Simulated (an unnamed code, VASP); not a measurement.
## CaO (Lime): VASP beside the unnamed code

Aim: how closely do two programs agree when they are given the same cell, functional and k mesh? The cell comes out of the VASP series on this material, whose earlier steps may have relaxed, scaled or displaced it; both programs get it as it stands.

Program: the unnamed code. Level of theory: plane waves, with VASP 6.6.1 beside it; relaxation of cell and atoms at PBEsol and relaxation of cell and atoms at r2SCAN with rVV10. Results are calculated unless marked as measured.

## 1. The structure

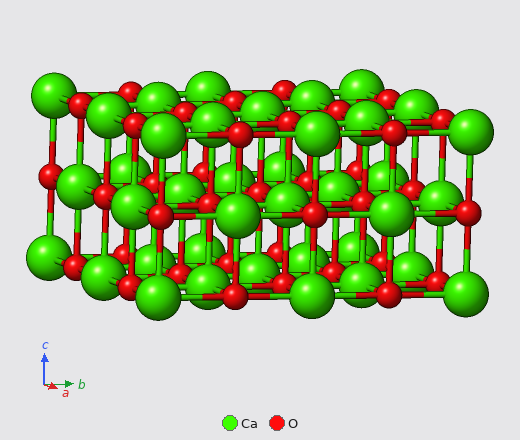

Start, viewed slightly off an axis; calcium green, oxygen red. 2×2×1 cells are drawn. This picture shows the conventional cell, with its axes. Some periodic images of atoms are drawn too.

## 2. VASP: relaxation of cell and atoms, PBEsol

The relaxed volume is the usual yardstick between codes: its relative difference is about their pressure difference at one cell divided by the bulk modulus.

Lines of VASP's logs that name or quote its potential files are left out.

Contents of INCAR:

```
SYSTEM = CaO
PREC = Accurate
ENCUT = 520
EDIFF = 1E-06
NELM = 100
ISMEAR = 0
SIGMA = 0.03
LREAL = .FALSE.
ALGO = Normal
GGA = PS
NBANDS = 14
LORBIT = 11
LWAVE = .FALSE.
LCHARG = .FALSE.
KPAR = 4
IBRION = 2
NSW = 50
ISIF = 3
EDIFFG = -0.006
```

Contents of POSCAR:

```
CaO
1.0
    0.0000000000      2.3880391546      2.3880391546
    2.3880391546      0.0000000000      2.3880391546
    2.3880391546      2.3880391546      0.0000000000
Ca O
1 1
Direct
    0.0000000000      0.0000000000      0.0000000000
    0.5000000000      0.5000000000      0.5000000000
```

Contents of KPOINTS:

```
Automatic mesh
0
Gamma
8 8 8
0 0 0
```

Potentials, in the order of the species: Ca_sv and O (PBE family, release 64).

Run with:

```
$ mpirun -np 4 vasp_std
```

Numbers of over 12 decimals in the logs are rounded to 6 here.

The log of the run:

```text
[banner, memory and clock lines left out]
running    4 mpi-ranks, on    1 nodes
 distrk:  each k-point on    1 cores,    4 groups
 distr:  one band on    1 cores,    1 groups

 POSCAR found type information on POSCAR CaO
 POSCAR found :  2 types and       2 ions
|                                                                             |
|               ----> ADVICE to this user running VASP <----                  |
|                                                                             |
|     You enforced a specific xc type in the INCAR file but a different       |
|     [... a line on the potential file left out ...]
|     I HOPE YOU KNOW WHAT YOU ARE DOING!                                     |
|                                                                             |

 LDA part: xc-table for (Slater+PW92), standard interpolation
 POSCAR, INCAR and KPOINTS ok, starting setup
 FFT: planning ... GRIDC
 FFT: planning ... GRID_SOFT
 FFT: planning ... GRID
 WAVECAR not read
 entering main loop
       N       E                     dE             d eps       ncg     rms          rms(c)
DAV:   1     0.128538721078E+03    0.12854E+03   -0.83832E+03   812   0.117E+03
DAV:   2    -0.883125443772E+01   -0.13737E+03   -0.12872E+03   992   0.306E+02
DAV:   3    -0.147593954524E+02   -0.59281E+01   -0.58903E+01   948   0.667E+01
DAV:   4    -0.149298217782E+02   -0.17043E+00   -0.17032E+00  1152   0.995E+00
DAV:   5    -0.149324599541E+02   -0.26382E-02   -0.26378E-02   976   0.103E+00    0.807E+00
DAV:   6    -0.134939522121E+02    0.14385E+01   -0.48959E+00   882   0.223E+01    0.354E+00
DAV:   7    -0.134264813733E+02    0.67471E-01   -0.47237E-01  1008   0.698E+00    0.175E+00
DAV:   8    -0.134115975638E+02    0.14884E-01   -0.69243E-02   984   0.285E+00    0.320E-01
DAV:   9    -0.134108204176E+02    0.77715E-03   -0.76444E-03  1016   0.642E-01    0.116E-01
DAV:  10    -0.134112623206E+02   -0.44190E-03   -0.78594E-04   880   0.369E-01    0.766E-02
DAV:  11    -0.134111936110E+02    0.68710E-04   -0.92788E-05  1026   0.143E-01    0.703E-03
DAV:  12    -0.134111930077E+02    0.60327E-06   -0.13681E-05   924   0.417E-02    0.579E-03
DAV:  13    -0.134111927877E+02    0.22002E-06   -0.11135E-06   638   0.132E-02
   1 F= -.13411193E+02 E0= -.13411193E+02  d E =-.134112E+02
 curvature:   0.00 expect dE= 0.000E+00 dE for cont linesearch  0.000E+00
 trial: gam= 0.00000 g(F)=  0.284E-59 g(S)=  0.297E-06 ort = 0.000E+00 (trialstep = 0.100E+01)
 search vector abs. value=  0.297E-06
 reached required accuracy - stopping structural energy minimisation
```

From OUTCAR (step 2):

```text
ion  position               nearest neighbor table
   1  0.000  0.000  0.000-   2 2.39   2 2.39   2 2.39   2 2.39   2 2.39   2 2.39
   2  0.500  0.500  0.500-   1 2.39   1 2.39   1 2.39   1 2.39   1 2.39   1 2.39

  LATTYP: Found a face centered cubic cell.
 ALAT       =     4.7760783092

 Subroutine GETGRP returns: Found 48 space group operations
 (whereof 48 operations were pure point group operations)

The static configuration has the point symmetry O_h .

 Found     29 irreducible k-points:

   k-points           NKPTS =     29   k-points in BZ     NKDIM =     29   number of bands    NBANDS=     14

   dimension x,y,z NGX =    28 NGY =   28 NGZ =   28
   dimension x,y,z NGXF=    56 NGYF=   56 NGZF=   56

   ENCUT  =  520.0 eV  38.22 Ry    6.18 a.u.   6.28  6.28  6.28*2*pi/ulx,y,z

   NELECT =      16.0000    total number of electrons

 k-points in reciprocal lattice and weights: Automatic mesh
   0.00000000  0.00000000  0.00000000       0.002
   0.12500000  0.00000000  0.00000000       0.016
   0.25000000  0.00000000  0.00000000       0.016
   0.37500000  0.00000000  0.00000000       0.016
   0.50000000  0.00000000  0.00000000       0.008
   0.12500000  0.12500000  0.00000000       0.012
   0.25000000  0.12500000  0.00000000       0.047
   0.37500000  0.12500000  0.00000000       0.047
   0.50000000  0.12500000  0.00000000       0.047
[...]
-0.37500000  0.50000000  0.12500000       0.023
  -0.25000000  0.50000000  0.25000000       0.012

 average (electrostatic) potential at core
       1 -43.6098       2 -70.1335

 E-fermi :   2.5046

 k-point     1 :       0.0000    0.0000    0.0000
  band No.  band energies     occupation
    ...
      4     -15.8334      2.00000
      5     -13.1784      2.00000
      6       2.3029      2.00000
      7       2.3029      2.00000
      8       2.3029      2.00000
      9       7.0207      0.00000
     10       8.5400      0.00000
     11       8.5400      0.00000
     12       8.5400      0.00000
     13      10.1112      0.00000
    ...

 k-point     2 :       0.1250    0.0000    0.0000
  band No.  band energies     occupation
    ...
      4     -15.8420      2.00000
      5     -12.9238      2.00000
      6       1.7464      2.00000
      7       2.0813      2.00000
      8       2.0813      2.00000
      9       7.7171      0.00000
     10       8.4935      0.00000
     11       8.8160      0.00000
     12       8.8160      0.00000
     13      10.4966      0.00000
    ...

 k-point     3 :       0.2500    0.0000    0.0000
  band No.  band energies     occupation
    ...
      4     -15.8627      2.00000
      5     -12.4246      2.00000
      6       0.7086      2.00000
      7       1.6088      2.00000
      8       1.6088      2.00000
      9       8.5523      0.00000
     10       9.1983      0.00000
     11       9.5419      0.00000
     12       9.5419      0.00000
     13      11.4223      0.00000
    ...

  Total       -0.0020249     -0.0020249     -0.0020249      0.0000000      0.0000000     -0.0000000
  in kB       -0.1191104     -0.1191104     -0.1191104      0.0000000      0.0000000     -0.0000000
  external PRESSURE =      -0.1191104 kB  Pullay stress =       0.0000000 kB

  energy-cutoff  :      520.00
  volume of cell :       27.24
      direct lattice vectors                 reciprocal lattice vectors
     0.000000000  2.388039155  2.388039155    -0.209376801  0.209376801  0.209376801
     2.388039155  0.000000000  2.388039155     0.209376801 -0.209376801  0.209376801
     2.388039155  2.388039155  0.000000000     0.209376801  0.209376801 -0.209376801

 POSITION                                       TOTAL-FORCE (eV/Angst)
 -----------------------------------------------------------------------------------
      0.00000      0.00000      0.00000         0.000000      0.000000     -0.000000
      2.38804      2.38804      2.38804        -0.000000     -0.000000      0.000000
 -----------------------------------------------------------------------------------
    total drift:                                0.000000      0.000000      0.000000

  FREE ENERGIE OF THE ION-ELECTRON SYSTEM (eV)
  ---------------------------------------------------
  free  energy   TOTEN  =       -13.4111927877 eV

  energy  without entropy=      -13.4111927877  energy(sigma->0) =      -13.41119279

 reached required accuracy - stopping structural energy minimisation

 total charge
# of ion       s       p       d       tot
------------------------------------------
    1        2.043   5.882   0.313   8.238
    2        1.546   3.438   0.000   4.984
--------------------------------------------------
tot          3.589   9.320   0.313  13.222

[... 3 further parts left out ...]
```

CONTCAR:

```
CaO
   1.00000000000000
     0.0000000000000000    2.3880391545999999    2.3880391545999999
     2.3880391545999999    0.0000000000000000    2.3880391545999999
     2.3880391545999999    2.3880391545999999    0.0000000000000000
  Ca              O
     1     1
Direct
     0.0000000000000000    0.0000000000000000    0.0000000000000000
     0.5000000000000000    0.5000000000000000    0.5000000000000000
```

## 3. The unnamed code: relaxation of cell and atoms, PBEsol

The unnamed code runs on its default PAW (the set named soft_2) files.

The same cell, functional, mesh and smearing now go to the unnamed code, which takes its cutoff from its data sets.

Contents of input.yaml:

```yaml
crystal:
  lattice:
    - [0.0, 2.3880391546, 2.3880391546]
    - [2.3880391546, 0.0, 2.3880391546]
    - [2.3880391546, 2.3880391546, 0.0]
  atoms:
    - { symbol: Ca, position: [0.0, 0.0, 0.0] }
    - { symbol: O, position: [0.5, 0.5, 0.5] }
hamiltonian:
  xc: pbesol
  pseudopotentials: { kind: paw }
kpoints:
  mp_grid: { grid: [8, 8, 8] }
scf:
  occupations: { method: gaussian, width: 0.03 }
relax:
  f_tol: 0.01
  max_steps: 60
  cell: { stress_tol: 0.05 }
output:
  forces: true
  stress: true
  write_density: true
  write_potential: true
  elf: true
  volumetric_format: npy
```

Run with:

```
$ dft run input.yaml --threads 4 --pin off --max-ram 9216MiB --backend cpu --events-out ev --progress --plain --runs-dir out
```

The log of the run:

```text
Engine: dft, aarch64-unknown-linux-gnu
Pseudopotentials: kind: paw
Pseudopotential: Ca, paw, valence charge 10, recommended cutoff 420 eV (normal), Ca.paw
Pseudopotential: O, paw, valence charge 6, recommended cutoff 420 eV (normal), O.paw
Functional definition: PBEsol
  exchange = pbesol_x
  correlation = pbesol_c
Crystal: 2 atoms, lattice volume = 27.237 Å³
Basis set: ecut = 420 eV, 531 PW (Γ), exchange–correlation on 48×48×48 points (8 copies of the dense FFT grid, shifted against one another)
Bands: 12, of which v1, the nominal top of the filled ones, is band 8 counted from 1 (7 counted from 0)
Symmetry: 48 space group operations
Space group: Fm-3m (ITA 225), of the structure as read, at distance tolerance 3.0e-5 Å
k-points: 29 of 512
Non-local potential: Ca, projectors of the file, l = 0: 3, l = 1: 2, l = 2: 2
Non-local potential: O, projectors of the file, l = 0: 2, l = 1: 2, l = 2: 1
PAW form: soft (Blöchl's): semilocal exchange-correlation on the pseudo side does not see the compensation charge
PAW frozen core: Ca, regenerated for the run's functional, and the local potential with it (the file was generated under x = pbe(κ = 0.804, μ = 0.219515), c = pbe(β = 0.066725))
PAW frozen core: O, regenerated for the run's functional, and the local potential with it (the file was generated under x = pbe(κ = 0.804, μ = 0.219515), c = pbe(β = 0.066725))
PAW one-centre angular grid: Ca, 110 points (default); XC on 64 Gauss nodes
PAW one-centre angular grid: O, 110 points (default); XC on 64 Gauss nodes
Initial density: superposition of atomic densities (neutral atoms: chi_scale 0, normalization atom), corrected by the library's trained network
Initial wavefunctions: pseudopotential atomic-orbital guess
Functional: x = pbesol(κ = 0.804, μ = 0.123457), c = pbesol(β = 0.046)
SCF iter   1: F=—  HF=-2358.118174 eV  |F-HF|=—  |Δ(HF+E_count)|=         —  Δρ=1.41e-2  dr2=4.86e-2  ethr=1.77e-3  ⟨swp⟩=7.1  Hψ=2419  notcnv=0
preconditioner: auto → none  [insulator: Δε(μ)=3.334 eV  Ē_g=18.006 eV  σ=0.030 eV  W_gap=1.00  n_scr=8 (ndim 8)  ℏωp=26.6 eV  f_vac=0.000  D(μ)=0.00/eV (n_scr^D=0)  ε∞_Penn≈3.2]
SCF iter   2: F=—  HF=-2358.111664 eV  |F-HF|=—  |Δ(HF+E_count)|=   6.51e-3  Δρ=1.12e-2  dr2=2.87e-2  ethr=3.04e-4  ⟨swp⟩=2.0  Hψ=803  notcnv=0
SCF iter   3: F=—  HF=-2358.104707 eV  |F-HF|=—  |Δ(HF+E_count)|=   6.96e-3  Δρ=1.36e-3  dr2=4.72e-4  ethr=1.79e-4  ⟨swp⟩=2.0  Hψ=551  notcnv=0
SCF iter   4: F=—  HF=-2358.104627 eV  |F-HF|=—  |Δ(HF+E_count)|=   7.98e-5  Δρ=4.37e-4  dr2=2.16e-5  ethr=2.95e-6  ⟨swp⟩=2.0  Hψ=649  notcnv=0
SCF iter   5: F=—  HF=-2358.104637 eV  |F-HF|=—  |Δ(HF+E_count)|=   1.02e-5  Δρ=1.88e-4  dr2=9.62e-6  ethr=1.35e-7  ⟨swp⟩=2.0  Hψ=464  notcnv=0
SCF iter   6: F=—  HF=-2358.104635 eV  |F-HF|=—  |Δ(HF+E_count)|=   1.77e-6  Δρ=6.10e-5  dr2=1.01e-6  ethr=6.01e-8  ⟨swp⟩=2.0  Hψ=396  notcnv=0
SCF iter   7: F=-2358.104635 eV  HF=-2358.104635 eV  |F-HF|=2.17e-8  |Δ(HF+E_count)|=   1.98e-7  Δρ=1.03e-5  dr2=2.88e-8  ethr=6.25e-10  ⟨swp⟩=5.5  Hψ=1843  notcnv=0
SCF 1 converged in 7 iterations: F = -2358.104635 eV  dr2 = 2.88e-8
  greatest PAW one-centre occupation: 0.996 electrons in one spin orbital (limit 2), on the Ca atom at site 0 (counted from 0), in its partial waves of l = 0
relax step   1: F+E_penalty+E_count = -2358.10463496 eV  Δ(F+E_penalty+E_count) = +0.000e0 eV  max|allowed force component| = 1.150e-29 eV/Å  Δτ_max = 0.0000 Å  P = -0.647 GPa  Ω = 27.237 Å³  (7 SCF iters, dr2 threshold 1.00e-7 eV, accepted)
[...]
relax step   2: F+E_penalty+E_count = -2358.10541679 eV  Δ(F+E_penalty+E_count) = -7.818e-4 eV  max|allowed force component| = 3.484e-30 eV/Å  Δτ_max = 0.0000 Å  P = +0.117 GPa  Ω = 27.063 Å³  energy of the carried Pulay correction = +4.918e-4 eV  (3 SCF iters, dr2 threshold 2.00e-7 eV, accepted)
[...]
relax step   3: F+E_penalty+E_count = -2358.10535094 eV  Δ(F+E_penalty+E_count) = +6.585e-5 eV  max|allowed force component| = 8.349e-30 eV/Å  Δτ_max = 0.0000 Å  P = -0.002 GPa  Ω = 27.089 Å³  energy of the carried Pulay correction = +4.164e-4 eV  (4 SCF iters, dr2 threshold 3.44e-8 eV, accepted)
[...]
relax step   4: F+E_penalty+E_count = -2358.10489438 eV  Δ(F+E_penalty+E_count) = +4.566e-4 eV  max|allowed force component| = 5.489e-30 eV/Å  Δτ_max = 0.0000 Å  P = -0.029 GPa  Ω = 27.089 Å³  stress off target by 2.91e-2 GPa  SCF on the basis re-selected at this cell (its energy is not comparable with the rows above)  (5 SCF iters)
basis re-selected at this cell: Δ(F+E_penalty+E_count) = +4.566e-4 eV, ΔP = -0.027 GPa vs the last step (what re-selecting the basis moved, of the pressure what is left beyond the Pulay correction that the steps carried, after the strain that the cell walked since its last selection, with what the two solves' SCF thresholds leave and, on support functions, any second-order correction that the steps lacked; it is no m [...]
SCF converged after 5 iterations
Free energy (F): -2358.104894 eV
Harris-Foulkes:  -2358.104894 eV  (|F-HF|=1.55e-11)
Internal energy: -2358.104894 eV  (E = F + TS)
E sigma→0 (E₀):  -2358.104894 eV
Fermi energy:    9.582338 eV
--- Per-component energies (eV) ---
  E_band       = -96.885386
  E_kinetic    = 455.572303
  E_local      = -877.186278  (includes V_loc(G=0)·N_el)
  E_nonlocal   = 112.866385
  E_hartree    = 289.387297
  E_xc         = -210.707194
  E_vxc        = -266.544796  (∫ρ·V_xc dr)
  E_paw        = -989.035245  (= ΣΔE_a)
  E_vpaw       = -100.369994  (= ΣTr[D̂ρ^β])
  E_aug_tail   = 0.002397  (compensation charges beyond the density's cutoff)
  E_ewald      = -1139.158643
  E_core_change = 0.154082  (= ΣΔE_core)
  E_smearing   = -0.000000  (= −TS)
  E_closure    = 0.000000  (closes the sum)
  Σ components = -2358.104894   (vs F -2358.104894, Δ=0.00e0)
--- Forces (eV/Å), atoms counted from 1 ---
  atom   1  Ca    -0.00000000    -0.00000000    -0.00000000
  atom   2  O      0.00000000     0.00000000    -0.00000000
  max |Σ_I F_I| component: 7.95e-30 eV/Å
--- Stress (GPa, compression-positive) ---
       -0.029099      -0.000000       0.000000
        0.000000      -0.029099       0.000000
       -0.000000       0.000000      -0.029099
  P = ⅓ Tr σ = -0.0291 GPa (-0.291 kbar)
--- Band table (eV; the first three rows and the last of 29) ---
  k-point 0: bands = [... 4 lower, -7.6660, 7.8101, 7.8101, 7.8101, 12.5878, 14.0761, 14.0761, 14.0761]
  k-point 1: bands = [... 4 lower, -7.4081, 7.2553, 7.5889, 7.5889, 13.2839, 14.0277, 14.3523, 14.3523]
  k-point 2: bands = [... 4 lower, -6.9045, 6.2183, 7.1174, 7.1174, 14.0859, 14.7658, 15.0796, 15.0796]
  k-point 28: bands = [... 4 lower, -6.9735, 6.4742, 6.7360, 6.7360, 14.1516, 14.1516, 16.3934, 17.5837]
--- Relaxed structure (3 steps of the walk, 3 accepted, 1 SCFs on fresh bases) ---
  F+E_penalty+E_count = -2358.10489438 eV   max|allowed force component| = 5.489e-30 eV/Å   (the final SCF, on the basis selected at the relaxed cell)
  cell:  # Å, volume = 27.0895 Å³
    - [0, 2.383730, 2.383730]
    - [2.383730, 0, 2.383730]
    - [2.383730, 2.383730, 0]
  atoms:
    - { symbol: Ca, position: [0, 0, 0] }
    - { symbol: O, position: [0.5, 0.5, 0.5] }
```

Run time: 0.95 s. Hardware: 4 threads of Arm Neoverse V2, shared host; peak memory 0.28 GiB; 2.7 s of CPU time.

## 4. Side by side

Known differences besides the PAW data sets themselves: both relaxations stop at a tolerance, which leaves soft axes loose, and VASP keeps its plane-wave basis; the cutoff is 420 eV in the unnamed code and 520 eV in VASP; the unnamed code makes its cores anew for this functional, VASP keeps those of its PBE data sets; VASP leaves aspherical gradient terms in its spheres out (LASPH is not set), the unnamed code keeps them; the unnamed code adds a Pulay correction to the stress that steers its cell, VASP none. Total energies have different zeros and are not compared.

The two programs side by side:

| quantity | unnamed code | VASP | difference |
| --- | --- | --- | --- |
| volume (Å³) | 27.09 | 27.24 | -0.54 % |
| edge a after relaxation, in the typed setting (Å) | 3.371 | 3.377 | -0.18 % |

The walks stopped with -0.03 GPa left in the unnamed code and -0.01 GPa in VASP; each walk ends within a tolerance, so the volume difference is uncertain by about these residues over the bulk modulus, most in soft cells.

[end of part 1 of 2]

[Lines on the potential files, build, host, timing and source positions are cut from VASP's logs without a mark.]

[Logs are printed without paths, hosts, clocks, repeated set-up lines and the standing remarks that a program may print on its own settings, such as how far it seeks lower states.]

[Hosts, paths, dates, database ids (printed as entryN), source tags and the programs' standing remarks are cut or masked in the printed files.]
